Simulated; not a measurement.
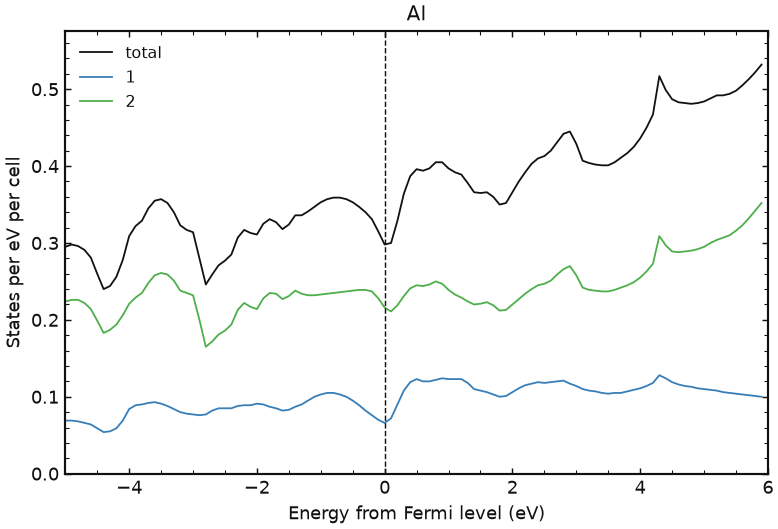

Density of states. Energies are counted from the Fermi level. The partial curves are projected on Löwdin-orthogonalised atomic shells.

System: Al, space group Fm-3m (No. 225), 1 atom in the cell; a = 2.86 Å, b = 2.86 Å, c = 2.86 Å, α = 60.00°, β = 60.00°, γ = 60.00°.

Method: DFT HSE06, scalar-relativistic, plane waves, PAW, no spin polarisation, 10×10×10 k mesh, Gaussian smearing of 0.1 eV.

**Assign each number in the legend. The candidates: Al 3p, Al 3s.**

1 is Al 3s; 2 is Al 3p.

**What is the density of states at the Fermi level?**

It is a metal. The density of states at the Fermi level is about 0.31 per eV and cell (mean within 0.25 eV).

Cost: the HSE06 single point behind this took 78 s of wall time on 2 threads of Arm Neoverse V1, with a peak memory of 0.85 GiB. The host was shared, so the time is rough. The program was a development build.
